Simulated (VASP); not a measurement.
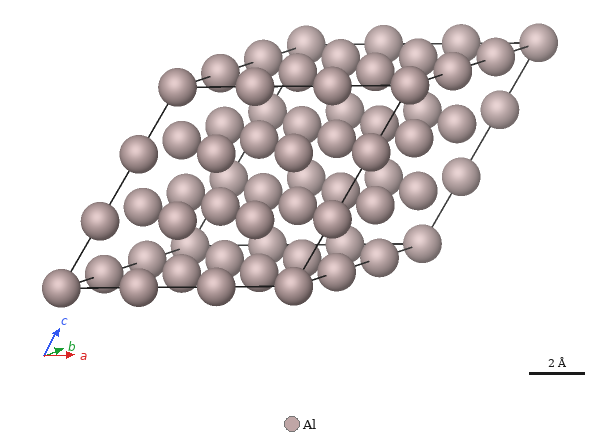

Fig. 1: The structure (spheres-only view of the cell of the calculation, seen at an oblique angle).

Core levels calculation of Al (part 1 of 2)

The run: core levels calculation of Al (Fm-3m, 27 atoms in the cell). Method and program: Kohn-Sham DFT of a periodic cell, PBEsol, VASP PAW PBE potentials, recommended, no spin polarisation (VASP 6.6.1).

The structure derives from an entry of the Crystallography Open Database.

INCAR:
```
PREC = Accurate
ENCUT = 520
EDIFF = 1E-6
ISMEAR = 1
SIGMA = 0.1
LREAL = F
LASPH = T
NELM = 100
ALGO = Normal
ISIF = 2
LWAVE = F
LCHARG = F
GGA = PS
ICORELEVEL = 2
CLNT = 1
CLN = 2
CLL = 1
CLZ = 1
NELECT = 82.0
KPAR = 8
```

KPOINTS:
```
regular mesh
0
Gamma
  5 5 5
```

POSCAR:
```
Al
1.0
    0.0000000000      6.0744150000      6.0744150000
    6.0744150000      0.0000000000      6.0744150000
    6.0744150000      6.0744150000      0.0000000000
Al Al
1 26
Direct
    0.0000000000      0.0000000000      0.0000000000
    0.0000000000      0.0000000000      0.3333333333
    0.0000000000      0.0000000000      0.6666666667
    0.0000000000      0.3333333333      0.0000000000
    0.0000000000      0.3333333333      0.3333333333
    0.0000000000      0.3333333333      0.6666666667
    0.0000000000      0.6666666667      0.0000000000
    0.0000000000      0.6666666667      0.3333333333
    0.0000000000      0.6666666667      0.6666666667
    0.3333333333      0.0000000000      0.0000000000
    0.3333333333      0.0000000000      0.3333333333
    0.3333333333      0.0000000000      0.6666666667
    0.3333333333      0.3333333333      0.0000000000
    0.3333333333      0.3333333333      0.3333333333
    0.3333333333      0.3333333333      0.6666666667
    0.3333333333      0.6666666667      0.0000000000
    0.3333333333      0.6666666667      0.3333333333
    0.3333333333      0.6666666667      0.6666666667
    0.6666666667      0.0000000000      0.0000000000
    0.6666666667      0.0000000000      0.3333333333
    0.6666666667      0.0000000000      0.6666666667
    0.6666666667      0.3333333333      0.0000000000
    0.6666666667      0.3333333333      0.3333333333
    0.6666666667      0.3333333333      0.6666666667
    0.6666666667      0.6666666667      0.0000000000
    0.6666666667      0.6666666667      0.3333333333
    0.6666666667      0.6666666667      0.6666666667
```

Run as:
```bash
cat potpaw_PBE.64/Al/POTCAR potpaw_PBE.64/Al/POTCAR > POTCAR
mpirun -np 8 vasp_std > vasp.out
```

OSZICAR:
```
N       E                     dE             d eps       ncg     rms          rms(c)
DAV:   1     0.993059660954E+02    0.99306E+02   -0.28644E+04  1100   0.119E+03
DAV:   2    -0.109014526548E+03   -0.20832E+03   -0.19815E+03  1304   0.150E+02
DAV:   3    -0.122057696269E+03   -0.13043E+02   -0.12257E+02  1331   0.300E+01
DAV:   4    -0.122386683842E+03   -0.32899E+00   -0.32486E+00  1362   0.496E+00
DAV:   5    -0.122392336857E+03   -0.56530E-02   -0.56497E-02  1406   0.737E-01    0.105E+01
DAV:   6    -0.118990293901E+03    0.34020E+01   -0.11914E+01  1253   0.109E+01    0.448E+00
DAV:   7    -0.119016579565E+03   -0.26286E-01   -0.44836E+00  1289   0.590E+00    0.245E+00
DAV:   8    -0.118917555438E+03    0.99024E-01   -0.19509E-01  1246   0.148E+00    0.146E+00
DAV:   9    -0.118882785207E+03    0.34770E-01   -0.42565E-02  1305   0.674E-01    0.431E-01
DAV:  10    -0.118881539848E+03    0.12454E-02   -0.19839E-03  1324   0.142E-01    0.286E-01
DAV:  11    -0.118881174418E+03    0.36543E-03   -0.81403E-04  1259   0.828E-02    0.565E-02
DAV:  12    -0.118881115620E+03    0.58798E-04   -0.13127E-04  1251   0.346E-02    0.217E-02
DAV:  13    -0.118881113740E+03    0.18804E-05   -0.89196E-05  1266   0.252E-02    0.114E-02
DAV:  14    -0.118881112139E+03    0.16015E-05   -0.18571E-05  1222   0.118E-02    0.110E-02
DAV:  15    -0.118881112089E+03    0.49492E-07   -0.79486E-07   774   0.336E-03
   1 F= -.11888111E+03 E0= -.11888080E+03  d E =-.945813E-03
```

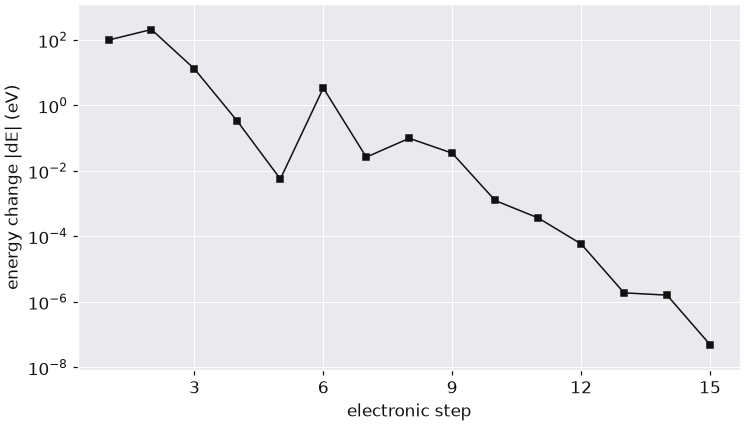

Fig. 2: Convergence of the self-consistent field: energy change |dE| against the electronic step. It takes 15 electronic steps. The density is held fixed in the first few steps, and dE rises again when its update begins.

Parts of OUTCAR:
```
PREC = Accurate
   ENCUT = 520
   EDIFF = 1E-6
   ISMEAR = 1
   LREAL = F
   LASPH = T
   NELM = 100
   ISIF = 2
   GGA = PS
   NELECT = 82.0

 ion  position               nearest neighbor table
   1  0.000  0.000  0.000-   2 2.86   3 2.86   4 2.86   6 2.86   7 2.86   8 2.86  10 2.86  12 2.86
                            16 2.86  19 2.86  20 2.86  22 2.86
   2  0.000  0.000  0.333-   1 2.86   4 2.86   5 2.86   8 2.86  10 2.86  11 2.86  17 2.86  20 2.86
                            23 2.86  21 2.86   9 2.86   3 2.86
   3  0.000  0.000  0.667-   1 2.86   6 2.86   7 2.86   9 2.86  12 2.86  18 2.86  19 2.86  21 2.86
                            24 2.86  11 2.86   5 2.86   2 2.86
   4  0.000  0.333  0.000-   1 2.86   2 2.86   5 2.86   6 2.86  10 2.86  13 2.86  15 2.86  22 2.86
                            23 2.86   9 2.86  25 2.86   7 2.86
   5  0.000  0.333  0.333-   2 2.86   4 2.86  11 2.86  13 2.86  14 2.86  23 2.86   3 2.86   7 2.86
                            24 2.86  26 2.86   6 2.86   8 2.86
   6  0.000  0.333  0.667-   1 2.86   3 2.86   4 2.86  12 2.86  15 2.86  22 2.86  24 2.86  14 2.86
                            27 2.86   5 2.86   8 2.86   9 2.86
   7  0.000  0.667  0.000-   1 2.86   3 2.86   8 2.86   9 2.86  16 2.86  18 2.86  19 2.86  25 2.86
                            26 2.86  13 2.86   5 2.86   4 2.86
   8  0.000  0.667  0.333-   1 2.86   2 2.86   7 2.86  16 2.86  17 2.86  20 2.86  26 2.86  14 2.86
                            27 2.86   6 2.86   5 2.86   9 2.86
   9  0.000  0.667  0.667-   3 2.86   7 2.86  18 2.86  21 2.86  25 2.86  27 2.86   4 2.86   2 2.86
                            15 2.86  17 2.86   6 2.86   8 2.86
  10  0.333  0.000  0.000-   1 2.86   2 2.86   4 2.86  11 2.86  12 2.86  13 2.86  15 2.86  16 2.86
                            17 2.86  21 2.86  25 2.86  19 2.86
  11  0.333  0.000  0.333-   2 2.86   5 2.86  10 2.86  13 2.86  14 2.86  17 2.86   3 2.86  18 2.86
                            19 2.86  26 2.86  20 2.86  12 2.86
  12  0.333  0.000  0.667-   1 2.86   3 2.86   6 2.86  10 2.86  15 2.86  16 2.86  18 2.86  14 2.86
                            27 2.86  20 2.86  21 2.86  11 2.86
  13  0.333  0.333  0.000-   4 2.86   5 2.86  10 2.86  11 2.86  14 2.86  15 2.86   7 2.86  18 2.86
                            19 2.86  24 2.86  22 2.86  16 2.86
  14  0.333  0.333  0.333-   5 2.86  11 2.86  13 2.86   6 2.86  12 2.86   8 2.86  16 2.86  20 2.86
                            22 2.86  15 2.86  17 2.86  23 2.86
  15  0.333  0.333  0.667-   4 2.86   6 2.86  10 2.86  12 2.86  13 2.86   9 2.86  21 2.86  17 2.86
                            18 2.86  14 2.86  23 2.86  24 2.86
  16  0.333  0.667  0.000-   1 2.86   7 2.86   8 2.86  10 2.86  12 2.86  17 2.86  18 2.86  14 2.86
                            27 2.86  22 2.86  25 2.86  13 2.86
  17  0.333  0.667  0.333-   2 2.86   8 2.86  10 2.86  11 2.86  16 2.86   9 2.86  25 2.86  14 2.86
                            18 2.86  23 2.86  15 2.86  26 2.86
  18  0.333  0.667  0.667-   3 2.86   7 2.86   9 2.86  12 2.86  16 2.86  13 2.86  11 2.86  15 2.86
                            17 2.86  24 2.86  26 2.86  27 2.86
  19  0.667  0.000  0.000-   1 2.86   3 2.86   7 2.86  20 2.86  21 2.86  22 2.86  24 2.86  25 2.86
                            26 2.86  11 2.86  13 2.86  10 2.86
  20  0.667  0.000  0.333-   1 2.86   2 2.86   8 2.86  19 2.86  22 2.86  23 2.86  26 2.86  14 2.86
                            27 2.86  12 2.86  21 2.86  11 2.86
  21  0.667  0.000  0.667-   3 2.86   9 2.86  19 2.86  24 2.86  25 2.86  27 2.86  23 2.86  10 2.86
                            15 2.86   2 2.86  12 2.86  20 2.86
  22  0.667  0.333  0.000-   1 2.86   4 2.86   6 2.86  19 2.86  20 2.86  23 2.86  24 2.86  14 2.86
                            27 2.86  16 2.86  25 2.86  13 2.86
  23  0.667  0.333  0.333-   2 2.86   4 2.86   5 2.86  20 2.86  22 2.86  21 2.86  25 2.86  15 2.86
                            17 2.86  24 2.86  14 2.86  26 2.86
  24  0.667  0.333  0.667-   3 2.86   6 2.86  19 2.86  21 2.86  22 2.86  13 2.86   5 2.86  18 2.86
                            15 2.86  23 2.86  26 2.86  27 2.86
  25  0.667  0.667  0.000-   7 2.86   9 2.86  19 2.86  21 2.86  26 2.86  27 2.86  10 2.86  23 2.86
                            17 2.86   4 2.86  22 2.86  16 2.86
  26  0.667  0.667  0.333-   7 2.86   8 2.86  19 2.86  20 2.86  25 2.86  11 2.86   5 2.86  18 2.86
                            23 2.86  24 2.86  17 2.86  27 2.86
  27  0.667  0.667  0.667-   9 2.86  21 2.86  25 2.86  12 2.86  16 2.86  20 2.86   8 2.86  22 2.86
                             6 2.86  24 2.86  18 2.86  26 2.86

  LATTYP: Found a face centered cubic cell.
 ALAT       =    12.1488300000

  Lattice vectors:

 A1 = (   0.0000000000,   6.0744150000,   6.0744150000)
 A2 = (   6.0744150000,   0.0000000000,   6.0744150000)
 A3 = (   6.0744150000,   6.0744150000,   0.0000000000)

Analysis of symmetry for initial positions (statically):
=====================================================================
 Subroutine PRICEL returns:
 Original cell was already a primitive cell.

 Routine SETGRP: Setting up the symmetry group for a
 face centered cubic supercell.

 Subroutine GETGRP returns: Found 48 space group operations
 (whereof 48 operations were pure point group operations)
 out of a pool of 48 trial point group operations.

The static configuration has the point symmetry O_h .

Analysis of symmetry for dynamics (positions and initial velocities):
=====================================================================
 Subroutine PRICEL returns:
 Original cell was already a primitive cell.

 Routine SETGRP: Setting up the symmetry group for a
 face centered cubic supercell.

 Subroutine GETGRP returns: Found 48 space group operations
 (whereof 48 operations were pure point group operations)
 out of a pool of 48 trial point group operations.

The dynamic configuration has the point symmetry O_h .

 Subroutine INISYM returns: Found 48 space group operations
 (whereof 48 operations are pure point group operations),
 and found     1 'primitive' translations

----------------------------------------------------------------------------------------

                                     Primitive cell

  volume of cell :     448.2738

  direct lattice vectors                    reciprocal lattice vectors
     0.000000000  6.074415000  6.074415000    -0.082312453  0.082312453  0.082312453
     6.074415000  0.000000000  6.074415000     0.082312453 -0.082312453  0.082312453
     6.074415000  6.074415000  0.000000000     0.082312453  0.082312453 -0.082312453

  length of vectors
     8.590520076  8.590520076  8.590520076     0.142569351  0.142569351  0.142569351

  position of ions in fractional coordinates (direct lattice)
     0.000000000  0.000000000  0.000000000
     0.000000000  0.000000000  0.333333333
     0.000000000  0.000000000  0.666666667
     0.000000000  0.333333333  0.000000000
     0.000000000  0.333333333  0.333333333
     0.000000000  0.333333333  0.666666667
     0.000000000  0.666666667  0.000000000
     0.000000000  0.666666667  0.333333333
     0.000000000  0.666666667  0.666666667
     0.333333333  0.000000000  0.000000000
     0.333333333  0.000000000  0.333333333
     0.333333333  0.000000000  0.666666667
     0.333333333  0.333333333  0.000000000
     0.333333333  0.333333333  0.333333333
     0.333333333  0.333333333  0.666666667
     0.333333333  0.666666667  0.000000000
     0.333333333  0.666666667  0.333333333
     0.333333333  0.666666667  0.666666667
     0.666666667  0.000000000  0.000000000
     0.666666667  0.000000000  0.333333333
     0.666666667  0.000000000  0.666666667
     0.666666667  0.333333333  0.000000000
     0.666666667  0.333333333  0.333333333
     0.666666667  0.333333333  0.666666667
     0.666666667  0.666666667  0.000000000
     0.666666667  0.666666667  0.333333333
     0.666666667  0.666666667  0.666666667

  ion indices of the primitive-cell ions
   primitive index   ion index
                 1           1
                 2           2
                 3           3
                 4           4
                 5           5
                 6           6
                 7           7
                 8           8
                 9           9
                10          10
                11          11
                12          12
                13          13
                14          14
                15          15
                16          16
                17          17
                18          18
                19          19
                20          20
                21          21
                22          22
                23          23
                24          24
                25          25
                26          26
                27          27

----------------------------------------------------------------------------------------

 KPOINTS: regular mesh

Automatic generation of k-mesh.
 Grid dimensions read from file:
 generate k-points for:    5    5    5

 Generating k-lattice:

  Cartesian coordinates                     Fractional coordinates (reciprocal lattice)
    -0.016462491  0.016462491  0.016462491     0.200000000  0.000000000  0.000000000
     0.016462491 -0.016462491  0.016462491     0.000000000  0.200000000  0.000000000
     0.016462491  0.016462491 -0.016462491     0.000000000  0.000000000  0.200000000

  Length of vectors
     0.028513870  0.028513870  0.028513870

  Shift w.r.t. Gamma in fractional coordinates (k-lattice)
     0.000000000  0.000000000  0.000000000

 Subroutine IBZKPT returns following result:
 ===========================================

 Found     10 irreducible k-points:

 Following reciprocal coordinates:
            Coordinates               Weight
  0.000000  0.000000  0.000000      1.000000
  0.200000  0.000000  0.000000      8.000000
  0.400000  0.000000  0.000000      8.000000
  0.200000  0.200000  0.000000      6.000000
  0.400000  0.200000  0.000000     24.000000
 -0.400000  0.200000  0.000000     24.000000
 -0.200000  0.200000  0.000000     12.000000
  0.400000  0.400000  0.000000      6.000000
 -0.400000  0.400000  0.000000     12.000000
 -0.400000  0.400000  0.200000     24.000000
   k-points           NKPTS =     10   k-points in BZ     NKDIM =     10   number of bands    NBANDS=     55
   number of dos      NEDOS =    301   number of ions     NIONS =     27
   total plane-waves  NPLWV = 262144
   dimension x,y,z NGX =    64 NGY =   64 NGZ =   64
   dimension x,y,z NGXF=   128 NGYF=  128 NGZF=  128
   ions per type =               1  26
   NGX,Y,Z   is equivalent  to a cutoff of  12.39, 12.39, 12.39 a.u.
   NGXF,Y,Z  is equivalent  to a cutoff of  24.77, 24.77, 24.77 a.u.
 SYSTEM =  unknown system
   PREC   = accura    normal or accurate (medium, high low for compatibility)
   ISTART =      0    job   : 0-new  1-cont  2-samecut
   ICHARG =      2    charge: 1-file 2-atom 10-const
   ISPIN  =      1    spin polarized calculation?
   LNONCOLLINEAR =      F non collinear calculations
   LSORBIT =      F    spin-orbit coupling
   LASPH  =      T    aspherical Exc in radial PAW
   ENCUT  =  520.0 eV  38.22 Ry    6.18 a.u.  15.97 15.97 15.97*2*pi/ulx,y,z
   NELM   =    100;   NELMIN=  2; NELMDL= -5     # of ELM steps
   EDIFF  = 0.1E-05   stopping-criterion for ELM
   LREAL  =      F    real-space projection
   EDIFFG = 0.1E-04   stopping-criterion for IOM
   NSW    =      0    number of steps for IOM
   IBRION =     -1    ionic relax: 0-MD 1-quasi-New 2-CG
   NFREE  =      0    steps in history (QN), initial steepest desc. (CG)
   ISIF   =      2    stress and relaxation
   ISYM   =      2    0-nonsym 1-usesym 2-fastsym
   POTIM  = 0.5000    time-step for ionic-motion
   TEBEG  =    0.0;   TEEND  =   0.0 temperature during run
   PSTRESS=    0.0 pullay stress
   NELECT =      82.0000    total number of electrons
   NUPDOWN=      -1.0000    fix difference up-down
   EMIN   =  10.00;   EMAX   =-10.00  energy-range for DOS
   EFERMI =   0.00;   METHOD = LEGACY
   ISMEAR =     1;   SIGMA  =   0.10  broadening in eV -4-tet -1-fermi 0-gaus
   EFERMI_NEDOS =   21; number of points for ismear=-14 and -15
   IALGO  =     38    algorithm
   IMIX   =      4    mixing-type and parameters
     AMIX     =   0.40;   BMIX     =  1.00
     AMIX_MAG =   1.60;   BMIX_MAG =  1.00
  volume/ion in A,a.u.               =      16.60       112.04
  Fermi-wavevector in a.u.,A,eV,Ry     =   0.929319  1.756159 11.750461  0.863634
  Thomas-Fermi vector in A             =   2.055589
   LORBIT       =      0    0 simple, 1 ext, 2 COOP (PROOUT), +10 PAW based schemes
   GGA     = PS    functional components
   LHFCALC =     F    Hartree Fock is set to
   AEXX    =    0.0000 exact exchange contribution
   IVDW    =     0    specifies the selected vdW correction
   LEPSILON=     F    determine dielectric tensor
   LRPA    =     F    only Hartree local field effects (RPA)
 non-spin polarized calculation
 Methfessel and Paxton  Order N= 1 SIGMA  =   0.10
  energy-cutoff  :      520.00
  volume of cell :      448.27
 maximum number of plane-waves:     12108
   NGX = 31   NGY = 31   NGZ = 31

 number of electron      82.0000000 magnetization

 Free energy of the ion-electron system (eV)
  ---------------------------------------------------
  ext. energy  EPLUGINS =         0.00000000
  ---------------------------------------------------
  free energy    TOTEN  =      -118.88111209 eV

  energy without entropy =     -118.88016628  energy(sigma->0) =     -118.88079682

 the core state eigenenergies are
   1-  1s  -1535.1074  2s   -115.7268  2p    -78.2776
   2-  1s  -1498.3246  2s    -95.5254  2p    -56.9866
   3-  1s  -1498.3246  2s    -95.5254  2p    -56.9866
   4-  1s  -1498.3246  2s    -95.5254  2p    -56.9866
   5-  1s  -1498.2720  2s    -95.4857  2p    -56.9463
   6-  1s  -1498.3246  2s    -95.5254  2p    -56.9866
   7-  1s  -1498.3246  2s    -95.5254  2p    -56.9866
   8-  1s  -1498.3246  2s    -95.5254  2p    -56.9866
   9-  1s  -1498.2720  2s    -95.4857  2p    -56.9463
  10-  1s  -1498.3246  2s    -95.5254  2p    -56.9866
  11-  1s  -1498.2720  2s    -95.4857  2p    -56.9463
  12-  1s  -1498.3246  2s    -95.5254  2p    -56.9866
  13-  1s  -1498.2720  2s    -95.4857  2p    -56.9463
  14-  1s  -1498.2720  2s    -95.4857  2p    -56.9463
  15-  1s  -1498.2760  2s    -95.4925  2p    -56.9529
  16-  1s  -1498.3246  2s    -95.5254  2p    -56.9866
  17-  1s  -1498.2760  2s    -95.4925  2p    -56.9529
  18-  1s  -1498.2760  2s    -95.4925  2p    -56.9529
  19-  1s  -1498.3246  2s    -95.5254  2p    -56.9866
  20-  1s  -1498.3246  2s    -95.5254  2p    -56.9866
  21-  1s  -1498.2720  2s    -95.4857  2p    -56.9463
  22-  1s  -1498.3246  2s    -95.5254  2p    -56.9866
  23-  1s  -1498.2760  2s    -95.4925  2p    -56.9529
  24-  1s  -1498.2760  2s    -95.4925  2p    -56.9529
  25-  1s  -1498.2720  2s    -95.4857  2p    -56.9463
  26-  1s  -1498.2760  2s    -95.4925  2p    -56.9529
  27-  1s  -1498.2720  2s    -95.4857  2p    -56.9463

 E-fermi :   8.0506     XC(G=0): -10.2595     alpha+bet :-14.9485

 val. band max:        8.0490090924   @ k =   0.4000   0.2000   0.0000
 cond. band min:       8.0635934718   @ k =   0.2000   0.0000   0.0000
 fundamental gap:      0.0145843794
 Fermi energy:         8.0506439583
```

Timing: the VASP run behind this (27 atoms in its input) needed 69 s of wall time on 8 MPI ranks of Intel Xeon Platinum 8488C (Sapphire Rapids). The host was shared, so the time is rough.
